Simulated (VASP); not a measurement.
**Gap of ZnS, level by level**

Which functional reproduces the measured band gap of ZnS, and what does it cost? The levels: LDA, PBE, r2SCAN, TB-mBJ, BLYP, HSE06, PBE-EpsX, r2SCANh, r2SCAN0 and HSEsol. Left out of this account: 1 further run (bands with local mBJ: VASP's path bands are not those of the converged potential at this level). LASPH is on for some levels and off for others; the table marks which. The start is a cell from a database of measured crystal structures.

Main program and level: VASP 6.6.1; LDA; plane waves and PAW (Zn, S), in the first sound run; inputs show where later runs differ.

**Measured values to reproduce.**

“Electronic, vibrational, and thermodynamic properties of ZnS (zincblende and rocksalt structure)” (2009, arxiv:0911.5022) quotes from earlier work for ZnS, zincblende (literature value, sample not described, 19 K): band gap (direct gap E0 at Gamma) 3.85 eV [literature value at 19 K; includes electron-phonon renormalization, which the paper puts …].

The database entry behind the starting cell differs from later determinations by our own check (about 0.1 % short), so it need not match the best structure at ambient conditions.

## (1) Starting point

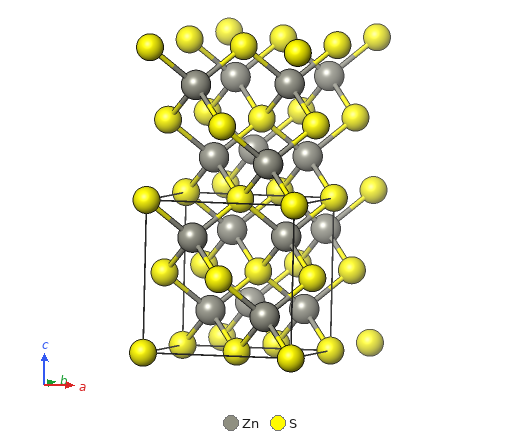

The starting structure, seen slightly off an axis (zinc grey, sulfur yellow). 1×2×2 cells are drawn. This picture shows the conventional cell, with its axes. Bonds to atoms that aren't drawn are left out. Some periodic images of atoms are drawn too.

Coordinates:

```cif
data_structure
_symmetry_space_group_name_H-M 'P 1'
_symmetry_Int_Tables_number 1
_cell_length_a 3.8212
_cell_length_b 3.8212
_cell_length_c 3.8212
_cell_angle_alpha 60.000
_cell_angle_beta 60.000
_cell_angle_gamma 60.000
_cell_volume 39.45
loop_
_atom_site_label
_atom_site_type_symbol
_atom_site_fract_x
_atom_site_fract_y
_atom_site_fract_z
_atom_site_occupancy
Zn1 Zn 0.25000 0.25000 0.25000 1
S2 S 0.00000 0.00000 0.00000 1
```

## (2) Bands with LDA

The mesh alone shows little of the dispersion and can miss band extrema, so KPOINTS_OPT adds a path through the symmetry points after the self-consistent cycle. LDA, the lowest rung, knows the local density alone.

INCAR

```
SYSTEM = ZnS
PREC = Accurate
ENCUT = 400
EDIFF = 1E-06
NELM = 100
ISMEAR = 0
SIGMA = 0.02
LREAL = .FALSE.
ALGO = Normal
GGA = CA
NBANDS = 21
LORBIT = 11
LWAVE = .FALSE.
LCHARG = .FALSE.
KPAR = 4
```

POSCAR

```
ZnS
1.0
    0.0000000000      2.7020000000      2.7020000000
    2.7020000000      0.0000000000      2.7020000000
    2.7020000000      2.7020000000      0.0000000000
Zn S
1 1
Direct
    0.2500000000      0.2500000000      0.2500000000
    0.0000000000      0.0000000000      0.0000000000
```

KPOINTS

```
Automatic mesh
0
Gamma
5 5 5
0 0 0
```

KPOINTS_OPT

```
Line mode
16
Line-mode
Reciprocal
  0.00000000   0.00000000   0.00000000 GAMMA
  0.50000000   0.00000000   0.50000000 X

  0.50000000   0.00000000   0.50000000 X
  0.50000000   0.25000000   0.75000000 W

  0.50000000   0.25000000   0.75000000 W
  0.37500000   0.37500000   0.75000000 K

  0.37500000   0.37500000   0.75000000 K
  0.00000000   0.00000000   0.00000000 GAMMA

  0.00000000   0.00000000   0.00000000 GAMMA
  0.50000000   0.50000000   0.50000000 L

  0.50000000   0.50000000   0.50000000 L
  0.62500000   0.25000000   0.62500000 U

  0.62500000   0.25000000   0.62500000 U
  0.50000000   0.25000000   0.75000000 W

  0.50000000   0.25000000   0.75000000 W
  0.50000000   0.50000000   0.50000000 L

  0.50000000   0.50000000   0.50000000 L
  0.37500000   0.37500000   0.75000000 K

  0.62500000   0.25000000   0.62500000 U
  0.50000000   0.00000000   0.50000000 X
```

Potentials, in the order of the species: Zn and S (PBE family, release 64).

Launch:

```
$ mpirun -np 4 vasp_std
```

Numbers of over 12 decimals in the logs are rounded to 6 here.

Log:

```text
[banner, memory and clock lines left out]
running    4 mpi-ranks, on    1 nodes
 distrk:  each k-point on    1 cores,    4 groups
 distr:  one band on    1 cores,    1 groups

 POSCAR found type information on POSCAR ZnS
 POSCAR found :  2 types and       2 ions
|                                                                             |
|               ----> ADVICE to this user running VASP <----                  |
|                                                                             |
|     You enforced a specific xc type in the INCAR file but a different       |
|     [... a line on the potential file left out ...]
|     I HOPE YOU KNOW WHAT YOU ARE DOING!                                     |
|                                                                             |

 LDA part: xc-table for (Slater(with rela. corr.)+CA(PZ))
 , standard interpolation
 POSCAR, INCAR and KPOINTS ok, starting setup
 FFT: planning ... GRIDC
 FFT: planning ... GRID_SOFT
 FFT: planning ... GRID
 WAVECAR not read
 entering main loop
       N       E                     dE             d eps       ncg     rms          rms(c)
DAV:   1     0.881660247827E+02    0.88166E+02   -0.65588E+03   428   0.837E+02
DAV:   2    -0.115541255861E+01   -0.89321E+02   -0.80922E+02   450   0.216E+02
DAV:   3    -0.853874549302E+01   -0.73833E+01   -0.72985E+01   485   0.573E+01
DAV:   4    -0.862935069441E+01   -0.90605E-01   -0.90533E-01   495   0.633E+00
DAV:   5    -0.862982041606E+01   -0.46972E-03   -0.46970E-03   483   0.461E-01    0.612E+00
DAV:   6    -0.822336826033E+01    0.40645E+00   -0.60576E-01   555   0.264E+01    0.487E+00
DAV:   7    -0.819756100578E+01    0.25807E-01   -0.13963E-01   506   0.362E+00    0.235E+00
DAV:   8    -0.819138546257E+01    0.61755E-02   -0.54823E-03   589   0.100E+00    0.521E-01
DAV:   9    -0.819092577878E+01    0.45968E-03   -0.10794E-03   480   0.196E-01    0.758E-02
DAV:  10    -0.819094362211E+01   -0.17843E-04   -0.92119E-05   490   0.711E-02    0.349E-02
DAV:  11    -0.819094045264E+01    0.31695E-05   -0.81108E-06   602   0.511E-02    0.642E-03
DAV:  12    -0.819094054281E+01   -0.90175E-07   -0.12687E-06   432   0.952E-03
   1 F= -.81909405E+01 E0= -.81909405E+01  d E =-.380284E-48
 Start KPOINTS_OPT (optional k-point list driver)
k-point batch [1-10\160]
       N       E                     dE             ncg
DAV:   1     0.396190492823E+03   -0.91290E+03      420
DAV:   2    -0.525311850001E+03   -0.92150E+03      455
DAV:   3    -0.603758004220E+03   -0.78446E+02      475
DAV:   4    -0.604631449086E+03   -0.87344E+00      495
DAV:   5    -0.604636021321E+03   -0.45722E-02      493
DAV:   6    -0.604636058324E+03   -0.37003E-04      514
DAV:   7    -0.604636058648E+03   -0.32371E-06      418
[...]
k-point batch [151-160\160]
       N       E                     dE             ncg
DAV:   1     0.259697039154E+03   -0.57744E+04      420
DAV:   2    -0.630054802794E+03   -0.88975E+03      441
DAV:   3    -0.697568343550E+03   -0.67514E+02      532
DAV:   4    -0.698310821961E+03   -0.74248E+00      480
DAV:   5    -0.698314146715E+03   -0.33248E-02      485
DAV:   6    -0.698314174525E+03   -0.27810E-04      510
DAV:   7    -0.698314174802E+03   -0.27666E-06      439
```

Wall time 21 s (4 MPI ranks of AMD EPYC 7R43, shared host); peak memory 0.44 GiB; 79 s of CPU time.

The logs omit lines about the potential files and the build; timing stands in the text.

Parts of OUTCAR (step 2):

```text
ion  position               nearest neighbor table
   1  0.250  0.250  0.250-   2 2.34   2 2.34   2 2.34   2 2.34
   2  0.000  0.000  0.000-   1 2.34   1 2.34   1 2.34   1 2.34

  LATTYP: Found a face centered cubic cell.
 ALAT       =     5.4040000000

 Subroutine GETGRP returns: Found 24 space group operations
 (whereof 24 operations were pure point group operations)

The static configuration has the point symmetry T_d .

 Found     10 irreducible k-points:

   k-points           NKPTS =     10   k-points in BZ     NKDIM =     10   number of bands    NBANDS=     21

   dimension x,y,z NGX =    28 NGY =   28 NGZ =   28
   dimension x,y,z NGXF=    56 NGYF=   56 NGZF=   56

   ENCUT  =  400.0 eV  29.40 Ry    5.42 a.u.   6.23  6.23  6.23*2*pi/ulx,y,z

   NELECT =      18.0000    total number of electrons

 k-points in reciprocal lattice and weights: Automatic mesh
   0.00000000  0.00000000  0.00000000       0.008
   0.20000000  0.00000000  0.00000000       0.064
   0.40000000  0.00000000  0.00000000       0.064
   0.20000000  0.20000000  0.00000000       0.048
   0.40000000  0.20000000  0.00000000       0.192
  -0.40000000  0.20000000  0.00000000       0.192
  -0.20000000  0.20000000  0.00000000       0.096
   0.40000000  0.40000000  0.00000000       0.048
  -0.40000000  0.40000000  0.00000000       0.096
  -0.40000000  0.40000000  0.20000000       0.192

 average (electrostatic) potential at core
       1 -35.9386       2 -88.6717

 E-fermi :   2.0612

 k-point     1 :       0.0000    0.0000    0.0000
  band No.  band energies     occupation
    ...
      5      -4.1390      2.00000
      6      -4.1390      2.00000
      7       1.8580      2.00000
      8       1.8580      2.00000
      9       1.8580      2.00000
     10       3.7354      0.00000
     11       8.1168      0.00000
     12       8.1168      0.00000
     13       8.1168      0.00000
     14      13.3531      0.00000
    ...

 k-point     2 :       0.2000    0.0000    0.0000
  band No.  band energies     occupation
    ...
      5      -4.1405      2.00000
      6      -4.1405      2.00000
      7      -0.3604      2.00000
      8       1.5174      2.00000
      9       1.5174      2.00000
     10       5.0353      0.00000
     11       8.2242      0.00000
     12       8.6330      0.00000
     13       8.6330      0.00000
     14      12.7084      0.00000
    ...

 k-point     3 :       0.4000    0.0000    0.0000
  band No.  band energies     occupation
    ...
      5      -4.1173      2.00000
      6      -4.1173      2.00000
      7      -2.8586      2.00000
      8       1.0506      2.00000
      9       1.0506      2.00000
     10       5.0163      0.00000
     11       8.7119      0.00000
     12       8.7119      0.00000
     13      10.1061      0.00000
     14      13.4290      0.00000
    ...

  Total       -1.0785015     -1.0785015     -1.0785015      0.0000000      0.0000000     -0.0000000
  in kB      -43.7970942    -43.7970942    -43.7970942      0.0000000      0.0000000     -0.0000000
  external PRESSURE =     -43.7970942 kB  Pullay stress =       0.0000000 kB

  energy-cutoff  :      400.00
  volume of cell :       39.45
      direct lattice vectors                 reciprocal lattice vectors
     0.000000000  2.702000000  2.702000000    -0.185048113  0.185048113  0.185048113
     2.702000000  0.000000000  2.702000000     0.185048113 -0.185048113  0.185048113
     2.702000000  2.702000000  0.000000000     0.185048113  0.185048113 -0.185048113

 POSITION                                       TOTAL-FORCE (eV/Angst)
 -----------------------------------------------------------------------------------
      1.35100      1.35100      1.35100        -0.000000     -0.000000      0.000000
      0.00000      0.00000      0.00000         0.000000      0.000000     -0.000000
 -----------------------------------------------------------------------------------
    total drift:                               -0.000001     -0.000001     -0.000001

  FREE ENERGIE OF THE ION-ELECTRON SYSTEM (eV)
  ---------------------------------------------------
  free  energy   TOTEN  =        -8.1909405428 eV

  energy  without entropy=       -8.1909405428  energy(sigma->0) =       -8.19094054

 total charge
# of ion       s       p       d       tot
------------------------------------------
    1        0.535   0.490   9.804  10.829
    2        1.304   2.395   0.000   3.700
--------------------------------------------------
tot          1.840   2.885   9.804  14.529

[... 3 further parts left out ...]
```

The PAW data sets were made with PBE, though LDA sets exist; this is a small mismatch. At this level the cell is under a tension of 4.4 GPa, so at these settings it is away from equilibrium.

This step gave:

* SCF cycles: 12
* electrons: 18
* bands: 21
* irreducible k-points: 10
* symmetry operations: 24
* free energy (TOTEN): -8.191 eV
* Fermi energy: 2.061 eV
* pressure: -4.380 GPa
* metallic: no
* least gap on mesh and path: 1.877 eV
* least direct gap on mesh and path: 1.877 eV
* valence top at k: 0, 0, 0
* conduction bottom at k: 0, 0, 0
* least direct gap at k: 0, 0, 0

Electronic bands along the path, in eV, zero at the valence-band top; v1 is the highest filled band, c1 the lowest empty one:

| point | v4 | v3 | v2 | v1 | c1 | c2 | c3 | c4 |
| --- | --- | --- | --- | --- | --- | --- | --- | --- |
| Γ | -6.00 | 0.00 | 0.00 | 0.00 | 1.88 | 6.26 | 6.26 | 6.26 |
| X | -5.77 | -4.67 | -2.26 | -2.26 | 3.18 | 3.90 | 10.72 | 11.78 |
| W | -5.59 | -4.68 | -2.81 | -2.78 | 5.53 | 5.93 | 7.68 | 8.05 |
| K | -5.64 | -4.72 | -3.19 | -1.84 | 3.93 | 5.83 | 9.20 | 9.67 |
| Γ | -6.00 | 0.00 | 0.00 | 0.00 | 1.88 | 6.26 | 6.26 | 6.26 |
| L | -5.79 | -5.40 | -0.88 | -0.88 | 3.10 | 6.80 | 6.80 | 8.62 |
| U | -5.64 | -4.72 | -3.19 | -1.84 | 3.93 | 5.83 | 9.20 | 9.67 |
| W | -5.59 | -4.68 | -2.81 | -2.78 | 5.53 | 5.93 | 7.68 | 8.05 |
| L | -5.79 | -5.40 | -0.88 | -0.88 | 3.10 | 6.80 | 6.80 | 8.62 |
| K | -5.64 | -4.72 | -3.19 | -1.84 | 3.93 | 5.83 | 9.20 | 9.67 |
| jump to U | -5.64 | -4.72 | -3.19 | -1.84 | 3.93 | 5.83 | 9.20 | 9.67 |
| X | -5.77 | -4.67 | -2.26 | -2.26 | 3.18 | 3.90 | 10.72 | 11.78 |

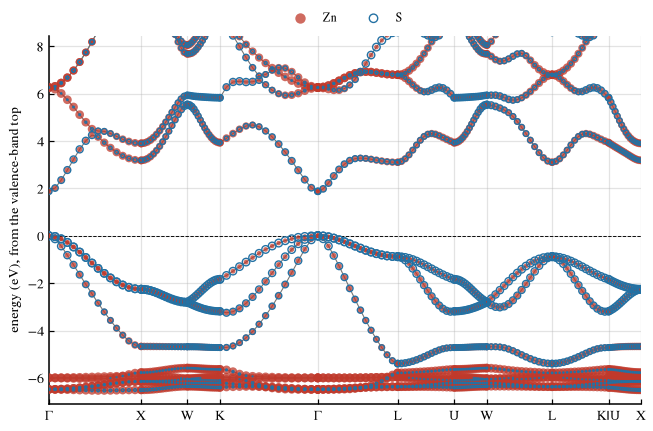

Electronic bands along the path; dots are coloured as in the legend, and their area grows with the weight.

The gap is 1.88 eV, direct at Γ. The direct gap lies -1.97 eV from the measured 3.85 eV.

## (3) Bands with PBE

This step: PBE; plane waves and PAW (Zn, S) (VASP 6.6.1).

PBE, the usual starting point, adds the gradient of the density.

Changes to INCAR since step 2:

```diff
@@ -9,3 +9,3 @@
 ALGO = Normal
-GGA = CA
+GGA = PE
 NBANDS = 21
```

POSCAR is that of step 2.

KPOINTS is that of step 2.

KPOINTS_OPT is that of step 2.

Launch:

```
$ mpirun -np 4 vasp_std
```

Log:

```text
[banner, memory and clock lines left out]
running    4 mpi-ranks, on    1 nodes
 distrk:  each k-point on    1 cores,    4 groups
 distr:  one band on    1 cores,    1 groups

 POSCAR found type information on POSCAR ZnS
 POSCAR found :  2 types and       2 ions
 LDA part: xc-table for (Slater+PW92), standard interpolation
 POSCAR, INCAR and KPOINTS ok, starting setup
 FFT: planning ... GRIDC
 FFT: planning ... GRID_SOFT
 FFT: planning ... GRID
 WAVECAR not read
 entering main loop
       N       E                     dE             d eps       ncg     rms          rms(c)
DAV:   1     0.898643352948E+02    0.89864E+02   -0.65773E+03   428   0.839E+02
DAV:   2     0.160514477887E+00   -0.89704E+02   -0.81310E+02   450   0.217E+02
DAV:   3    -0.717702392802E+01   -0.73375E+01   -0.72550E+01   485   0.570E+01
DAV:   4    -0.726561112413E+01   -0.88587E-01   -0.88517E-01   485   0.629E+00
DAV:   5    -0.726606746139E+01   -0.45634E-03   -0.45632E-03   483   0.455E-01    0.684E+00
DAV:   6    -0.685823950290E+01    0.40783E+00   -0.46745E-01   563   0.229E+01    0.534E+00
DAV:   7    -0.683349779036E+01    0.24742E-01   -0.16890E-01   480   0.325E+00    0.274E+00
DAV:   8    -0.683273087816E+01    0.76691E-03   -0.49414E-03   565   0.986E-01    0.672E-01
DAV:   9    -0.683292353250E+01   -0.19265E-03   -0.14212E-03   460   0.250E-01    0.840E-02
DAV:  10    -0.683309501313E+01   -0.17148E-03   -0.24252E-04   480   0.873E-02    0.473E-02
DAV:  11    -0.683308781260E+01    0.72005E-05   -0.21807E-05   480   0.318E-02    0.150E-02
DAV:  12    -0.683308814794E+01   -0.33534E-06   -0.41208E-06   490   0.996E-03
   1 F= -.68330881E+01 E0= -.68330881E+01  d E =-.522954E-43
 Start KPOINTS_OPT (optional k-point list driver)
k-point batch [1-10\160]
       N       E                     dE             ncg
DAV:   1     0.462234043970E+03   -0.84686E+03      420
DAV:   2    -0.464269011433E+03   -0.92650E+03      450
DAV:   3    -0.541873192463E+03   -0.77604E+02      475
DAV:   4    -0.542729228710E+03   -0.85604E+00      495
DAV:   5    -0.542733741052E+03   -0.45123E-02      498
DAV:   6    -0.542733778424E+03   -0.37372E-04      496
DAV:   7    -0.542733778764E+03   -0.33969E-06      428
[...]
k-point batch [151-160\160]
       N       E                     dE             ncg
DAV:   1     0.326110302637E+03   -0.57080E+04      420
DAV:   2    -0.566980606219E+03   -0.89309E+03      441
DAV:   3    -0.634081309174E+03   -0.67101E+02      529
DAV:   4    -0.634828300061E+03   -0.74699E+00      475
DAV:   5    -0.634831666691E+03   -0.33666E-02      493
DAV:   6    -0.634831695312E+03   -0.28620E-04      498
DAV:   7    -0.634831695596E+03   -0.28467E-06      439
```

The job ended after 24 s (4 MPI ranks; peak memory 0.5 GiB).

OUTCAR, selected parts (step 3):

```text
The static configuration has the point symmetry T_d .

 Found     10 irreducible k-points:

   NELECT =      18.0000    total number of electrons

 E-fermi :   2.3074

 k-point     1 :       0.0000    0.0000    0.0000
  band No.  band energies     occupation
    ...
      5      -3.7307      2.00000
      6      -3.7307      2.00000
      7       2.1161      2.00000
      8       2.1161      2.00000
      9       2.1161      2.00000
     10       4.2249      0.00000
     11       8.5054      0.00000
     12       8.5054      0.00000
     13       8.5054      0.00000
     14      13.8746      0.00000
    ...

 k-point     2 :       0.2000    0.0000    0.0000
  band No.  band energies     occupation
    ...
      5      -3.7319      2.00000
      6      -3.7319      2.00000
      7      -0.0338      2.00000
      8       1.7825      2.00000
      9       1.7825      2.00000
     10       5.4876      0.00000
     11       8.6524      0.00000
     12       9.0162      0.00000
     13       9.0162      0.00000
     14      13.0150      0.00000
    ...

  Total        0.3991598      0.3991598      0.3991598      0.0000000      0.0000000      0.0000000
  in kB       16.2095630     16.2095630     16.2095630      0.0000000      0.0000000      0.0000000
  external PRESSURE =      16.2095630 kB  Pullay stress =       0.0000000 kB

 POSITION                                       TOTAL-FORCE (eV/Angst)
 -----------------------------------------------------------------------------------
      1.35100      1.35100      1.35100         0.000000      0.000000      0.000000
      0.00000      0.00000      0.00000        -0.000000     -0.000000     -0.000000
 -----------------------------------------------------------------------------------
    total drift:                               -0.000001     -0.000001     -0.000001

  FREE ENERGIE OF THE ION-ELECTRON SYSTEM (eV)
  ---------------------------------------------------
  free  energy   TOTEN  =        -6.8330881479 eV

  energy  without entropy=       -6.8330881479  energy(sigma->0) =       -6.83308815

 total charge
# of ion       s       p       d       tot
------------------------------------------
    1        0.518   0.476   9.799  10.794
    2        1.314   2.439   0.000   3.753
--------------------------------------------------
tot          1.832   2.916   9.799  14.547

[... 8 parts as in an earlier step ...]

[... 5 further parts left out ...]
```

Numbers from this step:

```
free energy (TOTEN)               : -6.833 eV
Fermi energy                      : 2.307 eV
pressure                          : 1.621 GPa
least gap on mesh and path        : 2.109 eV
least direct gap on mesh and path : 2.109 eV
```

Electronic bands along the path, in eV, zero at the valence-band top; v1 is the highest filled band, c1 the lowest empty one:

| point | v4 | v3 | v2 | v1 | c1 | c2 | c3 | c4 |
| --- | --- | --- | --- | --- | --- | --- | --- | --- |
| Γ | -5.85 | 0.00 | 0.00 | 0.00 | 2.11 | 6.39 | 6.39 | 6.39 |
| X | -5.63 | -4.56 | -2.22 | -2.22 | 3.40 | 4.07 | 10.98 | 11.96 |
| W | -5.44 | -4.59 | -2.75 | -2.72 | 5.70 | 6.03 | 7.87 | 8.24 |
| K | -5.50 | -4.62 | -3.11 | -1.81 | 4.12 | 5.96 | 9.40 | 9.78 |
| Γ | -5.85 | 0.00 | 0.00 | 0.00 | 2.11 | 6.39 | 6.39 | 6.39 |
| L | -5.64 | -5.30 | -0.87 | -0.87 | 3.30 | 6.92 | 6.92 | 8.87 |
| U | -5.50 | -4.62 | -3.11 | -1.81 | 4.12 | 5.96 | 9.40 | 9.78 |
| W | -5.44 | -4.59 | -2.75 | -2.72 | 5.70 | 6.03 | 7.87 | 8.24 |
| L | -5.64 | -5.30 | -0.87 | -0.87 | 3.30 | 6.92 | 6.92 | 8.87 |
| K | -5.50 | -4.62 | -3.11 | -1.81 | 4.12 | 5.96 | 9.40 | 9.78 |
| jump to U | -5.50 | -4.62 | -3.11 | -1.81 | 4.12 | 5.96 | 9.40 | 9.78 |
| X | -5.63 | -4.56 | -2.22 | -2.22 | 3.40 | 4.07 | 10.98 | 11.96 |

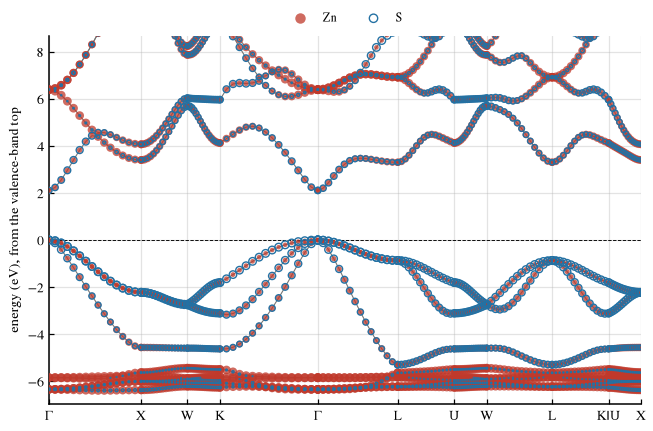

Electronic bands along the path; dots are coloured as in the legend, and their area grows with the weight.

The gap is 2.11 eV, direct at Γ. Against LDA that is +0.23 eV; the cost is about the same. The direct gap lies -1.74 eV from the measured 3.85 eV.

[end of part 1 of 5]

[Lines on the potential files, build, host, timing and source positions are cut from VASP's logs without a mark.]

[Logs are printed without paths, hosts, clocks, repeated set-up lines and the standing remarks that a program may print on its own settings, such as how far it seeks lower states.]

[Hosts, paths, dates, database ids (printed as entryN), source tags and the programs' standing remarks are cut or masked in the printed files.]

[A measured line is paired with the nearest computed mode of its activity, which favours agreement.]

[In band tables of VASP the shares of atoms and orbitals are scaled to a sum of 1 inside the atoms' spheres.]
